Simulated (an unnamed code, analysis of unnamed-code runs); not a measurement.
# Formation energy and levels of the substitutional impurity Ge_Si in SiO2 (P3_121)

Wanted: the transition levels of a substitutional impurity in SiO2 (P3_121), from a cell of 72 host atoms with 1 Si taken out and 1 Ge put in.

Main program and level: unnamed code; place-levels on PBE runs: charge-transition levels and formation energies with image-charge correction and potential alignment at the atomic sites; PAW set soft_1.

## (1) The structure

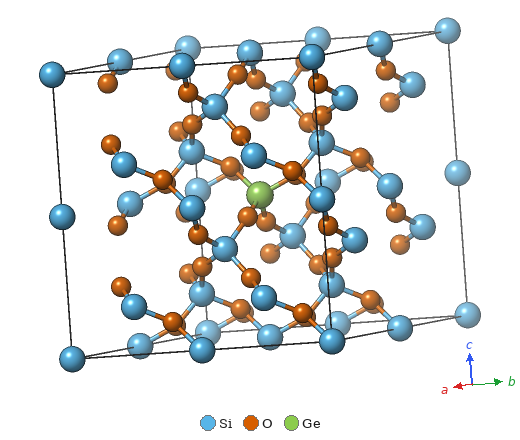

Start, viewed slightly off an axis; silicon blue, oxygen orange, germanium green. Bonds to atoms that aren't drawn are left out. Some periodic images of atoms are drawn too.

The cell holds 72 atoms: 23 Si, 48 O and 1 Ge. Its edges and angles: a = 10.042 Å, b = 10.042 Å, c = 11.019 Å, α = 90.0°, β = 90.0°, γ = 120.0°. It derives from SiO2 (space group P3_121). Nearest the centre at fractional (0.262, 0.262, 0.500): Ge10 at 0.00 Å, O14 at 1.63 Å, O9 at 1.63 Å, O4 at 1.63 Å, O16 at 1.63 Å, Si12 at 3.12 Å, Si30 at 3.12 Å, Si2 at 3.12 Å.

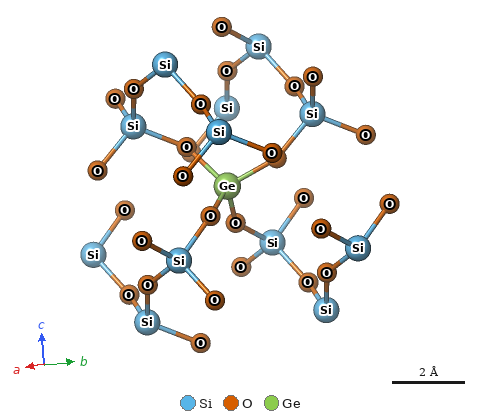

The atoms within 5 Å of the centre.

Screening for the image-charge correction: ε∞ = (2.49, 2.49, 2.52), ε0 = (4.64, 4.64, 4.86), computed on the host (DFPT, PBEsol, on the r2SCAN cell), and a cell off the functional's own equilibrium shifts the ionic part.

The cell's shortest repeat is 10.0 Å.

## (2) The runs of each charge state

A transition level is the Fermi level at which two charge states cost the same, so each charge needs its own total energy, at its own relaxed structure.

Each atom starts 0.05 Å or so off its site in a random direction: a symmetric start keeps its symmetry, and would miss off-centre moves and Jahn–Teller distortions. Forces are taken at the zone centre alone. The cell holds 1 electron fewer than the neutral one, with a uniform background that keeps it neutral on the whole. The electron count is odd, so at least one spin is unpaired; this run locks the moment at 1 μB.

The sampling was tested on the host first: at the k-points planned (1x1x1 Gamma-centred) its energy lies 0.001 eV an atom from the dense-mesh value, under the bound of 0.02 eV set for this test; that bounds the host's error, not the defect's.

One of the inputs; charge, spin and start change from state to state.

Contents of qp1_M1.relax_smeared/input.yaml:

```yaml
crystal:
  lattice:
    - [10.04161212, 0.0, 0.0]
    - [-5.02080606, 8.69629119, 0.0]
    - [0.0, 0.0, 11.01850023]
  atoms:
    - { symbol: Si, position: [0.26176461, 0.26176461, 0.0] }
    - { symbol: Si, position: [0.0, 0.23823539, 0.33333333] }
[... 1 atom line left out ...]
    - { symbol: O, position: [0.1279374, 0.20722399, 0.39723509] }
[... 1 atom line left out ...]
    - { symbol: O, position: [0.07928659, 0.3720626, 0.23056842] }
[... 1 atom line left out ...]
    - { symbol: O, position: [0.3720626, 0.07928659, 0.26943158] }
    - { symbol: O, position: [0.42071341, 0.29277601, 0.43609824] }
    - { symbol: Ge, position: [0.26176461, 0.26176461, 0.5] }
[... 1 atom line left out ...]
    - { symbol: Si, position: [0.23823539, 0.0, 0.66666667] }
[... 1 atom line left out ...]
    - { symbol: O, position: [0.29277601, 0.42071341, 0.56390176] }
    - { symbol: O, position: [0.07928659, 0.3720626, 0.73056842] }
    - { symbol: O, position: [0.20722399, 0.1279374, 0.60276491] }
    - { symbol: O, position: [0.3720626, 0.07928659, 0.76943158] }
[... 8 atom lines left out ...]
    - { symbol: O, position: [0.3720626, 0.57928659, 0.26943158] }
[... 3 atom lines left out ...]
    - { symbol: Si, position: [0.23823539, 0.5, 0.66666667] }
[... 1 atom line left out ...]
    - { symbol: O, position: [0.29277601, 0.92071341, 0.56390176] }
[... 2 atom lines left out ...]
    - { symbol: O, position: [0.3720626, 0.57928659, 0.76943158] }
[... 2 atom lines left out ...]
    - { symbol: Si, position: [0.5, 0.23823539, 0.33333333] }
[... 1 atom line left out ...]
    - { symbol: O, position: [0.6279374, 0.20722399, 0.39723509] }
[... 1 atom line left out ...]
    - { symbol: O, position: [0.57928659, 0.3720626, 0.23056842] }
[... 2 atom lines left out ...]
    - { symbol: O, position: [0.92071341, 0.29277601, 0.43609824] }
[... 5 atom lines left out ...]
    - { symbol: O, position: [0.57928659, 0.3720626, 0.73056842] }
[... 20 atom lines left out ...]
    - { symbol: O, position: [0.92071341, 0.79277601, 0.93609824] }
  host:
    repeats: [2, 2, 2]
    atoms:
      - { symbol: Si, position: [0.52352922, 0.52352922, 0.0] }
      - { symbol: Si, position: [0.0, 0.47647078, 0.66666667] }
      # ... 7 more atoms of the perfect host
total_charge: 1
basis:
  ecutwfc: 420
  xc_grid: 2
hamiltonian:
  xc: pbe
  pseudopotentials: { kind: paw, paw: { folder: soft_1 } }
kpoints:
  mp_grid: { grid: [1, 1, 1] }
magnetization:
  spin_polarized: true
  initial_magnetization: 1
  spin_locking: { lock_magnetization: hard }
scf:
  occupations: { method: fermi_dirac, width: 0.01 }
  max_iter: 80
output:
  forces: true
  charged_corrections:
    epsilon: [2.49, 2.49, 2.52]
    static_epsilon: [4.64, 4.64, 4.86]
    defect_position: [0.261765, 0.261765, 0.5]
relax:
  f_tol: 0.01
  max_steps: 80
  random_displacement: { amplitude: 0.05, seed: 8219 }
checkpoint:
  write: "../qp1_M1.relax_smeared.run"
  compress: false
  write_wavefunctions: true
  write_every: 100000
```

Run with:

```
$ dft run input.yaml --threads 4 --pin off --max-ram 7536MiB --backend cpu --events-out ev --progress --plain --runs-dir out
```

The run of this state that the levels use, under PBE:

Contents of qp1_M1.point/input.yaml:

```yaml
crystal:
  checkpoint: "../qp1_M1.relax_smeared.run"
  host: checkpoint
total_charge: 1
basis:
  ecutwfc: 420
  xc_grid: 2
hamiltonian:
  xc: pbe
  pseudopotentials: { kind: paw, paw: { folder: soft_1 } }
kpoints:
  mp_grid: { grid: [1, 1, 1] }
magnetization:
  spin_polarized: true
  initial_magnetization: 1
  spin_locking: { lock_magnetization: hard }
scf:
  occupations: { method: fermi_dirac, width: 0.01 }
  max_iter: 80
output:
  forces: true
  eigenvalues: true
  charged_corrections:
    epsilon: [2.49, 2.49, 2.52]
    static_epsilon: [4.64, 4.64, 4.86]
    defect_position: [0.261765, 0.261765, 0.5]
  eigenstates: { localisation: true }
  populations: true
  efg: {}
  band_densities: [{ bands: [v1, v1] }, { bands: [c1, c1] }]
  write_density: true
  write_potential: true
  volumetric_format: npy
checkpoint:
  read: "../qp1_M1.relax_smeared.run"
  write: "../qp1_M1.point.run"
  compress: false
  write_wavefunctions: false
  write_every: 100000
```

Relaxations under PBE at the zone centre alone; times on 4 threads of Arm Neoverse V2, shared host:

```csv
charge,moment (μB),occupations,outcome,steps,largest displacement against the far atoms (Å),time
0,0,fermi-dirac,converged,6,0.21,29 s
+1,1,fermi-dirac,converged,9,0.22,2.3 min
```

Single points under PBE at the zone centre alone; times on 4 threads of Arm Neoverse V2, shared host:

```csv
charge,moment (μB),occupations,outcome,time
0,0,fermi-dirac,converged,4.7 s
+1,1,fermi-dirac,converged,15 s
```

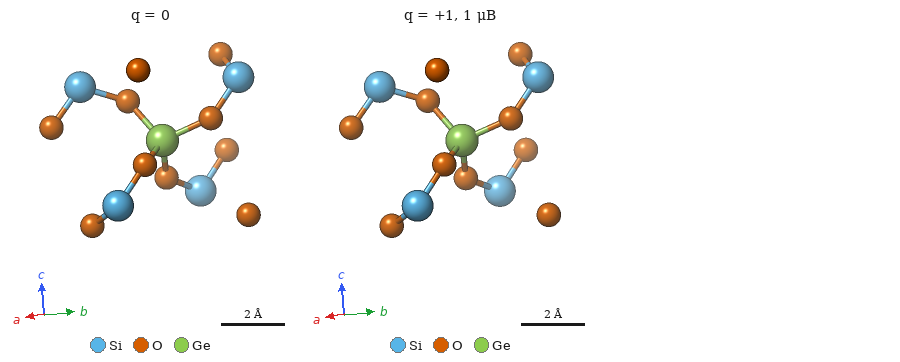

The structures near the centre after relaxation with PBE, by charge. Bonds to atoms that aren't drawn are left out.

Distances (Å) from Ge10 to the nearest atoms after relaxation with PBE:

```csv
charge,moment (μB),1.,2.,3.,4.,5.,6.
0,0,O 1.75,O 1.75,O 1.75,O 1.75,Si 3.15,Si 3.15
+1,1,O 1.75,O 1.75,O 1.75,O 1.75,Si 3.15,Si 3.15
```

## (3) place-levels, PBE

A charged cell interacts with its images and the background, and its potential has another zero than the host's. place-levels removes the first by a point-charge model, screened by the static dielectric constant since the ions have relaxed around the charge, and the second by comparing potentials at atoms far from the defect.

The host is a run of the defect-free crystal in the same cutoffs, grids and k-points, so that basis and sampling errors cancel in part in the differences. Its band edges come from a run of the primitive cell that searches the zone for them. The host is run in a cell of 18 atoms on a matching mesh. Chemical potentials are energies per atom of Si (diamond) and Ge (diamond), run with the same functional and cutoff.

Contents of levels.point.yaml:

```yaml
host:
  run: host.point.run
  levels_from: { run: edges.point.run }
states: [q0.point.run, qp1_M1.point.run]
geometry_from:
  q0.point.run: q0.relax_smeared.run
  qp1_M1.point.run: qp1_M1.relax_smeared.run
  host.point.run: host.relax.run
chemical_potentials:
  Si:
    energy: -635.811046
    dataset: <sha256 of the dataset>
  Ge:
    energy: -4294.989937
    dataset: "<sha256 of the dataset>"
epsilon: [2.49, 2.49, 2.52]
static_epsilon: [4.64, 4.64, 4.86]
vertical:
  - { from: qp1_M1.point.run, to: qp1_M1.point_neutral.run }
```

Run with:

```
$ dft place-levels levels.point.yaml -- --threads 4 --pin off --max-ram 7536MiB
```

Numbers of over 12 decimals in the logs are rounded to 6 here.

Log:

```text
[... repeated set-up lines and file paths are left out, and long positions are rounded to six places ...]
(+1/0) 0.000 eV above the valence edge (-0.230 eV without the band-filling correction), 5.684 eV under the conduction edge
formation energy of charge +1: +3.733 eV with the Fermi level at the valence edge
formation energy of charge 0: +3.733 eV with the Fermi level at the valence edge
vertical +1 to 0: no energy, since no alignment is typed
  the change from vertical[0].from (qp1_M1.point.run) to vertical[0].to (qp1_M1.point_neutral.run): by its potential at epsilon [2.49, 2.49, 2.52] it stands at 0.701 0.701 1.000, with an rms radius of about 7.1 Å (3.8 3.8 4.7 Å across the planes of the cell's [...]
  edges by pbe of host.levels_from (edges.point.run), its mesh sampled to repeats of 27.55 Å (the valence edge +0.013 eV and the conduction edge -0.000 eV from those of the host's own run), gap 5.684 eV; the host is sampled to repeats of 10.04 Å
  the defect's cells are sampled to repeats of 10.04 Å, like sampling
  charge +1: -46235.2601 eV with its correction of +0.308 eV, at epsilon [4.64, 4.64, 4.86], aligned at sites: -0.1312 eV, mean over 31 atomic sites at or beyond 5.02 Å from the defect at [0.2618, 0.2618, 0.5000], with +0.000000 for the charge's moments and [...]
  states[1] (qp1_M1.point.run): levels filled in part (TS 0.014 eV): its energy is of no whole electron's
  charge 0: +0.000 eV for its dipole among its images, +0.000 omitted
  of states[1] (qp1_M1.point.run): it parts from the run at its places by a charge that spreads by about 3.8 Å along one vector (1.5 Å or more is wide), by its potential at epsilon [2.49, 2.49, 2.52], taken for that of held ions (one typed too small widens [...]
  of states[0] (q0.point.run): its only k-point is the zone centre, where a defect's energies can be off by tenths of an eV or more: see "From the zone centre to a mesh" in the quickstart; [...]
  vertical[0].from (qp1_M1.point.run): levels filled in part (TS 0.014 eV): its energy is of no whole electron's
  of vertical[0].from (qp1_M1.point.run): its only k-point is the zone centre, where a defect's energies can be off by tenths of an eV or more: see "From the zone centre to a mesh" in the quickstart; stability_check_not_made; [...]
  of vertical[0].to (qp1_M1.point_neutral.run): its only k-point is the zone centre, where a defect's energies can be off by tenths of an eV or more: see "From the zone centre to a mesh" in the quickstart
```

Elapsed: 0.2 s, on 4 threads of Arm Neoverse V2, shared host.

Levels between the charges placed, in eV above the valence top:

```csv
,gap (eV),(+1/0)
PBE,5.68,0.00
```

Corrections by state:

```csv
charge,moment (μB),image terms and alignment (eV),band filling (eV),ε used,"over the lowest of its charge, as the program ranks them, band filling apart (eV)"
+1,1.0,0.308,-0.230,"principal values (4.64, 4.64, 4.86)",0.000
0,0.0,0.000,-,-,0.000
```

The charged structures listed were also run neutral, and place-levels reads from each pair, by the potential or the spins, how wide the charge is by which they differ; that can be the carrier of either run.

```csv
charge,rms radius (Å),spread where it is widest against the cell (Å),wide from (Å),reading
+1,7.1,3.76,1.51,wide
```

The neutral runs of these pairs need not share the spin of the lowest neutral state, and very wide values only mean spread over the cell.

From the program's caveats on the states, each cut to its opening words:

- charge +1 (1 μB): it parts from the run at its places by a charge that spreads by about 3.8 Å along one vector (1.5 Å or more is wide), by its potential at epsilon [2.49, 2.49, [...]
- charge +1 (1 μB), 0: its only k-point is the zone centre, where a defect's energies can be off by tenths of an eV or more
- charge +1 (1 μB): a band-filling correction moves a carrier to the host's band edge, which changes its energy by -0.230 eV
- charge +1 (1 μB): flagged: stability check not made
- charge 0: its displacements don't fall off away from the defect: farther atoms stand 0.03 Å off the host's places

The host's formation energy from the elements is -2.776 eV per atom; it sets how far the chemical potentials can move.

Formation energies (eV), O-rich (Δμ(O) = 0.00 eV, Δμ(Si) = -8.33 eV, Δμ(Ge) = 0.00 eV):

```csv
charge,Fermi level at the valence top,at the conduction bottom
+1,-4.59,1.09
0,-4.59,-4.59
```

Formation energies (eV), Si-rich (Δμ(Si) = 0.00 eV, Δμ(O) = -4.16 eV, Δμ(Ge) = 0.00 eV):

```csv
charge,Fermi level at the valence top,at the conduction bottom
+1,3.73,9.42
0,3.73,3.73
```

## (4) What came out

| Item | Value |
| --- | --- |
| gap of the host | 5.68 eV (PBE) |
| level (plus 1/0) | 0.00 eV above the valence top (-0.23 eV above the valence top without the band-filling term) |
| lowest of the charges placed, just above the valence top (0.02 eV) | 0 |
| lowest of the charges placed, just below the conduction bottom (0.02 eV) | 0 |
| lowest formation energy at mid-gap of the charges run, O-rich | -4.59 eV |
| lowest formation energy at mid-gap of the charges run, Si-rich | 3.73 eV |

**Reading.** Of the charges placed (0 and +1), 0 is the lowest from 0.02 eV above the valence top to 0.02 eV below the conduction bottom, a gap of 5.68 eV. Charges below 0 were not placed, so these runs say nothing of levels that involve them. States placed: +1 at 1 μB; 0 at 0 μB. Other spin states or structures, where not listed, weren't placed. The program finds carriers beyond a band edge of the host and adds a band-filling term at charge +1 (-0.23 eV); steps to such a charge show no bound level, and a defect level inside a band would be read the same way. Ge is taken at its element; compounds, which aren't counted here, bound the chemical potentials and would shift these formation energies. The lowest formation energy (O-rich) is negative across the gap, so the defect would form by itself: these chemical potentials lie beyond what competing compounds allow, or the host is unstable against it. What this leaves open: sampling at the zone centre alone can move energies of charged and open-shell states by tenths of an eV or more in cells of this size; PBE makes the gap too small and tends to spread out bound carriers; where a gas molecule sets a chemical potential or the host's formation energy, its binding is uncorrected.

[Logs are printed without paths, hosts, clocks, repeated set-up lines and the standing remarks that a program may print on its own settings, such as how far it seeks lower states.]

[Hosts, paths, dates, database ids (printed as entryN), source tags and the programs' standing remarks are cut or masked in the printed files.]

[Where a table of states has a column of steps, it counts the stored structures, which are thinned; the runs took as many ionic steps or more.]

[A defect's name tells the site on which it was built; relaxed atoms can leave that site.]

[For some hosts the program warned that the k-mesh of the response run may be too coarse for force constants and the static dielectric constant; such warnings are not shown here.]
